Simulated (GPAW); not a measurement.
# B K ELNES/XANES of B on a N site in Ti3AlN from DFT

What would an atomic-resolution core-loss or X-ray measurement see at and around this defect? System: B on a N site in Ti3AlN.

Main program and level: GPAW 26.7.0; X-ray absorption from dipole matrix elements to empty bands, plane-wave PAW PBE.

**1. Starting point**

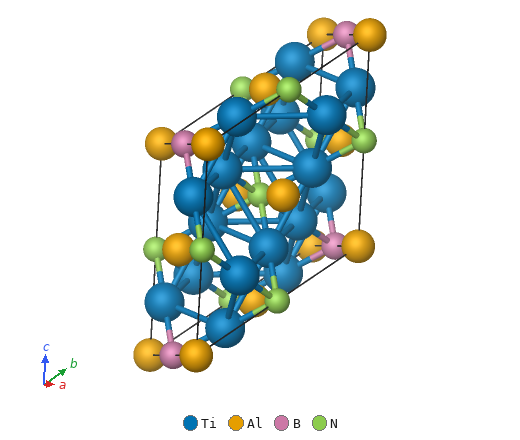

The cell as given, slightly off an axis (titanium blue, aluminium orange, boron pink, nitrogen green). Some periodic images of atoms are drawn too.

The cell holds 20 atoms: 12 Ti, 4 Al, 1 B and 3 N. Cell: a = 7.131 Å, b = 7.131 Å, c = 7.131 Å, α = 70.5°, β = 70.5°, γ = 109.5°. It derives from Ti3AlN. B on a N site, neutral, in a 20-site supercell of Ti3AlN.

Structure file:

```cif
data_structure
_symmetry_space_group_name_H-M 'P 1'
_symmetry_Int_Tables_number 1
_cell_length_a 7.1309
_cell_length_b 7.1309
_cell_length_c 7.1309
_cell_angle_alpha 70.529
_cell_angle_beta 70.529
_cell_angle_gamma 109.471
_cell_volume 279.13
loop_
_atom_site_label
_atom_site_type_symbol
_atom_site_fract_x
_atom_site_fract_y
_atom_site_fract_z
_atom_site_occupancy
Ti1 Ti 0.25000 0.00000 0.25000 1
Ti2 Ti 0.75000 0.50000 0.25000 1
Ti3 Ti 0.25000 0.50000 0.75000 1
Ti4 Ti 0.75000 0.00000 0.75000 1
Ti5 Ti 0.50000 0.25000 0.75000 1
Ti6 Ti 0.00000 0.75000 0.75000 1
Ti7 Ti 0.50000 0.75000 0.25000 1
Ti8 Ti 0.00000 0.25000 0.25000 1
Ti9 Ti 0.25000 0.75000 0.00000 1
Ti10 Ti 0.75000 0.25000 0.00000 1
Ti11 Ti 0.25000 0.25000 0.50000 1
Ti12 Ti 0.75000 0.75000 0.50000 1
Al13 Al 0.00000 0.00000 0.00000 1
Al14 Al 0.50000 0.50000 0.00000 1
Al15 Al 0.00000 0.50000 0.50000 1
Al16 Al 0.50000 0.00000 0.50000 1
B17 B 0.50000 0.00000 0.00000 1
N18 N 0.00000 0.50000 0.00000 1
N19 N 0.50000 0.50000 0.50000 1
N20 N 0.00000 0.00000 0.50000 1
```

**2. Relaxation**

The cell was built by hand, so its atoms are relaxed first: near-edge features follow bond lengths closely.

File relax.py:

```python
import numpy as np
from ase import Atoms
from ase.parallel import parprint, paropen
from gpaw import GPAW, PW, FermiDirac, Mixer, MixerDif, setup_paths
from ase.optimize import BFGS

atoms = Atoms('Ti12Al4BN3',
    cell=[[4.11700859, 4.11700859, 4.11700859],
     [-4.11700859, 4.11700859, -4.11700859],
     [-4.11700859, 4.11700859, 4.11700859]],
    scaled_positions=[[0.25, 0, 0.25],
     [0.75, 0.5, 0.25],
     [0.25, 0.5, 0.75],
     [0.75, 0, 0.75],
     [0.5, 0.25, 0.75],
     [0, 0.75, 0.75],
     [0.5, 0.75, 0.25],
     [0, 0.25, 0.25],
     [0.25, 0.75, 0],
     [0.75, 0.25, 0],
     [0.25, 0.25, 0.5],
     [0.75, 0.75, 0.5],
     [0, 0, 0],
     [0.5, 0.5, 0],
     [0, 0.5, 0.5],
     [0.5, 0, 0.5],
     [0.5, 0, 0],
     [0, 0.5, 0],
     [0.5, 0.5, 0.5],
     [0, 0, 0.5]],
    pbc=True)
atoms.calc = GPAW(legacy_gpaw=True, mode=PW(450), xc='PBE', setups={},
    kpts={'size': (3, 3, 3), 'gamma': True}, occupations=FermiDirac(0.08),
    charge=0, mixer=Mixer(0.1, 5, 50), maxiter=150,
    convergence={'density': 0.0001}, txt='relax.txt')
steps = []
opt = BFGS(atoms, logfile='-')
opt.attach(lambda: steps.append([atoms.get_potential_energy(), float(np.linalg.norm(atoms.get_forces(), axis=1).max())]))
done = opt.run(fmax=0.06, steps=35)
out = dict(done=bool(done), steps=steps, frac=atoms.get_scaled_positions().tolist())
import json
with paropen('out.json', 'w') as f:
    json.dump(out, f)
```

Command:

```sh
$ OMP_NUM_THREADS=1 mpirun -n 4 gpaw python relax.py
```

Numbers of over 12 decimals in the logs are rounded to 6 here.

Log:

```text
Input parameters:
  convergence: {density: 0.0001}
  kpts: {gamma: True,
         size: (3, 3, 3)}
  maxiter: 150
  mixer: {backend: pulay,
          beta: 0.1,
          method: separate,
          nmaxold: 5,
          weight: 50}
  mode: {ecut: 450.000000,
         name: pw}
  occupations: {fixmagmom: False,
                name: fermi-dirac,
                width: 0.08}
  xc: PBE

Initialize ...

[...]
1    87      9.06561    1.61885
  1    88      9.59338    0.01152

Fermi level: 9.18131

No gap
No difference between direct/indirect transitions

Forces in eV/Ang:
[...]
18 N     0.00000    0.00000    0.00000
 19 N    -0.00000    0.00000   -0.00000
Step     Time          Energy          fmax
BFGS:    0 22:44:26     -139.361055        0.942862
BFGS:    1 22:45:00     -139.422702        0.583001
BFGS:    2 22:45:34     -139.461404        0.009727
[key lines of the parts left out:]
Converged after 16 iterations.
Dipole moment: (-0.000000, 0.000000, -0.000000) |e|*Ang
Free energy:   -139.461404
```

Wall time 2.2 min (4 MPI ranks of Arm Neoverse V2, shared host); peak memory 0.33 GiB.

In 2 steps the energy fell by 97 meV (energies extrapolated to zero smearing) and the largest force to 0.010 eV/Å. Atom 5 (Ti; the text counts from 1, the script from 0) is among those that moved most, by 0.04 Å.

**3. The field without a hole**

A plain self-consistent run shows whether there is a gap, which decides the set-up of the core-hole run.

File scf.py:

```python
import numpy as np
from ase import Atoms
from ase.parallel import parprint, paropen
from gpaw import GPAW, PW, FermiDirac, Mixer, MixerDif, setup_paths
from gpaw.test import gen
setup_paths.insert(0, '.')
gen('B', name='nch1s', xcname='PBE', corehole=(1, 0, 0), write_xml=True)
from gpaw.mpi import world
world.barrier()

atoms = Atoms('Ti12Al4BN3',
    cell=[[4.11700859, 4.11700859, 4.11700859],
     [-4.11700859, 4.11700859, -4.11700859],
     [-4.11700859, 4.11700859, 4.11700859]],
    scaled_positions=[[0.2457138, 0, 0.2542858],
     [0.75, 0.5000001, 0.25],
     [0.25, 0.4999999, 0.75],
     [0.7542862, 0, 0.7457142],
     [0.4999995, 0.2542858, 0.7457142],
     [0, 0.75, 0.75],
     [0.5000005, 0.7457142, 0.2542858],
     [0, 0.25, 0.25],
     [0.2457138, 0.7457142, 0],
     [0.7542862, 0.2542858, 0],
     [0.25, 0.25, 0.5000001],
     [0.75, 0.75, 0.4999999],
     [0, 0, 0],
     [0.5, 0.5, 0],
     [0, 0.5, 0.5],
     [0.5, 0, 0.5],
     [0.5, 0, 0],
     [0, 0.5, 0],
     [0.5, 0.5, 0.5],
     [0, 0, 0.5]],
    pbc=True)
atoms.calc = calc = GPAW(legacy_gpaw=True, mode=PW(450), xc='PBE', setups={16: 'nch1s'},
    kpts={'size': (3, 3, 3), 'gamma': True}, occupations=FermiDirac(0.05),
    charge=0, mixer=Mixer(0.1, 5, 50), maxiter=150,
    convergence={'density': 0.0001}, txt='scf.txt')
energy = atoms.get_potential_energy() + calc.get_reference_energy()
ef = calc.get_fermi_level()
out = dict(energy=energy, fermi=ef, forces=atoms.get_forces().tolist())
parprint(f'all-electron energy {energy:.4f} eV, Fermi level {ef:.4f} eV')
ev = np.array([[calc.get_eigenvalues(k, s) for k in range(len(calc.get_ibz_k_points()))] for s in range(calc.get_number_of_spins())])
out['homo'], out['lumo'], out['counts'] = ev[ev < ef].max(), ev[ev > ef].min(), sorted(set((ev < ef).sum((0, 2)).tolist()))
out['filled'] = (ev[:, 0] < ef).sum(1).tolist()
import json
with paropen('out.json', 'w') as f:
    json.dump(out, f)
```

Command:

```sh
$ OMP_NUM_THREADS=1 mpirun -n 4 gpaw python scf.py
```

Log:

```text
Input parameters:
  convergence: {density: 0.0001}
  kpts: {gamma: True,
         size: (3, 3, 3)}
  maxiter: 150
  mixer: {backend: pulay,
          beta: 0.1,
          method: separate,
          nmaxold: 5,
          weight: 50}
  mode: {ecut: 450.000000,
         name: pw}
  occupations: {fixmagmom: False,
                name: fermi-dirac,
                width: 0.05}
  setups: {16: nch1s}
  xc: PBE

Initialize ...

[... PAW data sets ...]

Reference energy: -310216.518584  # eV

Spin-paired calculation

[... convergence settings ...]
Symmetries present (total): 4
  [... symmetry matrices ...]

27 k-points: 3 x 3 x 3 Monkhorst-Pack grid
10 k-points in the irreducible part of the Brillouin zone
       k-points in crystal coordinates                weights
   0:     0.00000000    0.00000000    0.00000000          1/27
   1:     0.00000000    0.33333333   -0.33333333          2/27
   2:     0.00000000    0.33333333    0.00000000          4/27
   3:     0.00000000    0.33333333    0.33333333          2/27
   4:     0.33333333   -0.33333333    0.33333333          2/27
   5:     0.33333333    0.00000000    0.00000000          2/27
   6:     0.33333333    0.00000000    0.33333333          4/27
   7:     0.33333333    0.33333333   -0.33333333          2/27
   8:     0.33333333    0.33333333    0.00000000          4/27
   9:     0.33333333    0.33333333    0.33333333          4/27

Wave functions: Plane wave expansion
  Cutoff energy: 450.000 eV
  Number of coefficients (min, max): 6016, 6056
  Pulay-stress correction: 0.000000 eV/Ang^3 (de/decut=0.000000)
  Using FFTW library
  Wavefunction extrapolation:
    Improved wavefunction reuse through dual PAW basis

Occupation numbers: Fermi-Dirac:
  width: 0.0500  # eV

Eigensolver
   Davidson(niter=2)

Densities:
  Coarse grid: 35*35*35 grid
  Fine grid: 70*70*70 grid
  Total Charge: 0.000000

Density mixing:
  Method: separate
  Backend: pulay
  Linear mixing parameter: 0.1
  old densities: 5
  Width of damping distribution: 1.1
  Damping of long wavelength oscillations: 50

[... Hamiltonian set-up ...]
Number of atoms: 20
Number of atomic orbitals: 188
Number of bands in calculation: 109
Number of valence electrons: 174
Bands to converge: occupied

... initialized

Initializing position-dependent things.

Density initialized from atomic densities
Creating initial wave functions:
  109 bands from LCAO basis set

                          Ti

                     Ti
                       TiAl
                Ti   N    Ti
                    Ti        Ti

           Ti      N Ti Ti   B
               Al        Al
                   Ti

                    TiAl
                   N

Atomic positions and initial magnetic moments

Positions:
   0 Ti    -0.035291    2.058503    2.058503    ( 0.0000,  0.0000,  0.0000)
   1 Ti    -0.000000    6.175513    2.058504    ( 0.0000,  0.0000,  0.0000)
   2 Ti    -4.117008    6.175512    2.058505    ( 0.0000,  0.0000,  0.0000)
   3 Ti     0.035291    6.175515    6.175515    ( 0.0000,  0.0000,  0.0000)
   4 Ti    -2.058506    6.175511    4.081717    ( 0.0000,  0.0000,  0.0000)
   5 Ti    -6.175513    6.175513    0.000000    ( 0.0000,  0.0000,  0.0000)
   6 Ti    -2.058502    6.175515    0.035291    ( 0.0000,  0.0000,  0.0000)
[...]
17 N     -2.058504    2.058504   -2.058504    ( 0.0000,  0.0000,  0.0000)
  18 N     -2.058504    6.175513    2.058504    ( 0.0000,  0.0000,  0.0000)
  19 N     -2.058504    2.058504    2.058504    ( 0.0000,  0.0000,  0.0000)

Unit cell:
           periodic     x           y           z      points  spacing
  1. axis:    yes    4.117009    4.117009    4.117009    35     0.1664
  2. axis:    yes   -4.117009    4.117009   -4.117009    35     0.1664
  3. axis:    yes   -4.117009    4.117009    4.117009    35     0.1664

  Lengths:   7.130868   7.130868   7.130868
  Angles:   70.528779  70.528779 109.471221

Effective grid spacing dv^(1/3) = 0.1867

iter:   1  -151.908621
iter:   2  -144.481166   -0.59  -1.18
iter:   3  -138.685642   +0.09  -1.27
iter:   4  -139.194741   -0.67  -1.60
iter:   5  -139.965747   -1.25  -1.67
iter:   6  -139.306334   -1.19  -1.65
iter:   7  -139.440870   -1.11  -2.07
iter:   8  -139.425710   -1.89  -2.31
iter:   9  -139.451692c  -1.09  -2.35
iter:  10  -139.330602   -2.65  -2.29
iter:  11  -139.275078   -2.15  -2.46
iter:  12  -139.277658c  -3.08  -2.93
iter:  13  -139.278102c  -3.65  -3.06
iter:  14  -139.278723c  -3.62  -3.31
iter:  15  -139.278847c  -4.30  -3.46
iter:  16  -139.278958c  -4.72  -3.47
iter:  17  -139.278620c  -4.79  -3.42
iter:  18  -139.278557c  -4.53  -3.62
iter:  19  -139.278561c  -5.48  -3.85
iter:  20  -139.278578c  -5.38  -3.92
iter:  21  -139.278572c  -5.39  -4.00
iter:  22  -139.278577c  -6.28  -4.38c
iter:  23  -139.278577c  -6.03  -4.53c
iter:  24  -139.278577c  -6.80  -4.63c
iter:  25  -139.278575c  -6.83  -4.94c
iter:  26  -139.278575c  -7.08  -5.03c
iter:  27  -139.278573c  -7.47c -5.11c

Converged after 27 iterations.

Dipole moment: (-0.000000, 0.000000, 0.000000) |e|*Ang

Energy contributions relative to reference atoms: (reference = -310216.518584)

Kinetic:       +161.363685
Potential:     -145.023327
External:        +0.000000
XC:            -155.014015
Entropy (-ST):   -0.145578
Local:           -0.532127
SIC:             +0.000000
--------------------------
Free energy:   -139.351362
Extrapolated:  -139.278573

Showing only first 2 kpts
 Kpt  Band  Eigenvalues  Occupancy
  0    85      9.27955    0.24865
  0    86      9.27956    0.24861
  0    87      9.27956    0.24858
  0    88      9.49279    0.00398

  1    85      8.50299    2.00000
  1    86      9.06699    1.81761
  1    87      9.06701    1.81754
  1    88      9.59458    0.00052

Fermi level: 9.18194

No gap
No difference between direct/indirect transitions

Forces in eV/Ang:
  0 Ti    0.01158    0.00010   -0.00008
  1 Ti    0.00004    0.00001    0.00001
  2 Ti   -0.00004   -0.00001   -0.00001
  3 Ti   -0.01158   -0.00010    0.00008
  4 Ti   -0.00008   -0.00008    0.01162
  5 Ti    0.00001   -0.00001    0.00000
  6 Ti    0.00008    0.00008   -0.01162
[...]
17 N     0.00000    0.00000    0.00000
 18 N     0.00000    0.00000    0.00000
 19 N     0.00000    0.00000    0.00000
Scalar-relativistic atomic PBE calculation for B (Boron, Z=5)
Core hole in 1s state (1s occupation: 2.0)
300 radial gridpoints.
|------------------------------------------------|
|------------------------------------------------|
[... the atom generator's iteration count ...]

Energy contributions:
-------------------------
Kinetic:      +24.518211
XC:            -3.799311
Potential:    -45.322190
-------------------------
Total:        -24.603290

state      eigenvalue         ekin         rmax
-----------------------------------------------
1s^2.0 :    -6.636470    10.846863        0.210
2s^2.0 :    -0.347030     1.046423        1.517
2p^1.0 :    -0.132526     0.731638        1.578
-----------------------------------------------
(units: Bohr and Hartree)

Generating PAW setup
Kinetic energy of the core from tauc = 21.700730
Cutoffs:
rc(s)=1.200
rc(p)=1.200
rc(d)=1.200
rc(vbar)=1.080
rc(comp)=1.200
rc(nct)=1.200

Kinetic energy of the core states: 21.693726
Charge: 0.0
Core electrons: 2.0
Valence electrons: 3.0
Pseudo-core charge: 0.111564
Shape function alpha=6.944
Pseudo-electron charge 3.104757
state    eigenvalue         norm
--------------------------------
2s(2) :    -0.347030     1.005232
*s    :     0.652970
2p(1) :    -0.132526     0.982729
*p    :     0.867474
*d    :     0.000000
--------------------------------

Diagonalizing with gridspacing h=0.050

state   all-electron     PAW
-------------------------------
2s:      -0.347030    -0.347449
2p:      -0.132526    -0.132867
*d:                    0.040435
*f:                    0.071313
-------------------------------
all-electron energy -310355.7972 eV, Fermi level 9.1819 eV
```

Run time: 1.7 min. Hardware: 4 MPI ranks; peak memory 0.32 GiB; 6.8 min of CPU time.

The mesh shows no gap, so the system is treated as a metal and the core electron is put at the Fermi level (neutral cell).

**4. Cell without a hole, the energy reference**

The photon energy needs a difference of total energies, so the cell and mesh of the coming hole run are first run without a hole.

scf.py, as its differences from that of step 3:

```diff
@@ -36,3 +36,3 @@
 atoms.calc = calc = GPAW(legacy_gpaw=True, mode=PW(450), xc='PBE', setups={16: 'nch1s'},
-    kpts={'size': (3, 3, 3), 'gamma': True}, occupations=FermiDirac(0.05),
+    kpts={'size': (4, 4, 4), 'gamma': True}, occupations=FermiDirac(0.1),
     charge=0, mixer=Mixer(0.1, 5, 50), maxiter=150,
```

Log:

```text
Input parameters:
  convergence: {density: 0.0001}
  kpts: {gamma: True,
         size: (4, 4, 4)}
  maxiter: 150
  mixer: {backend: pulay,
          beta: 0.1,
          method: separate,
          nmaxold: 5,
          weight: 50}
  mode: {ecut: 450.000000,
         name: pw}
  occupations: {fixmagmom: False,
                name: fermi-dirac,
                width: 0.1}
  setups: {16: nch1s}
  xc: PBE

[...]
2s(2) :    -0.347030     1.005232
*s    :     0.652970
2p(1) :    -0.132526     0.982729
*p    :     0.867474
*d    :     0.000000
--------------------------------

Diagonalizing with gridspacing h=0.050

state   all-electron     PAW
-------------------------------
2s:      -0.347030    -0.347449
2p:      -0.132526    -0.132867
*d:                    0.040435
*f:                    0.071313
-------------------------------
all-electron energy -310355.8673 eV, Fermi level 9.1755 eV
[key lines of the parts left out:]
Converged after 27 iterations.
Dipole moment: (-0.000000, 0.000000, 0.000000) |e|*Ang
Free energy:   -139.611298
Fermi level: 9.17548
```

It took 3.6 min on 4 MPI ranks; peak memory 0.48 GiB.

Reference energy: -310355.867 eV with the cores included.

(Part 1 of 3 ends here.)

[Banner, clock and machine lines of the logs are left out without a mark of their own.]

[Logs are printed without paths, hosts, clocks, repeated set-up lines and the standing remarks that a program may print on its own settings, such as how far it seeks lower states.]

[Hosts, paths, dates, database ids (printed as entryN), source tags and the programs' standing remarks are cut or masked in the printed files.]

[Lists of maxima count a maximum above −3 eV only where it reaches 4 % of the highest in the window and stands out from its surroundings by 2 % of it (1.5 % where it reaches 55 %); shoulders and weaker maxima are passed over, and of the rest the first, up to two pre-edge ones and the few strongest are named.]
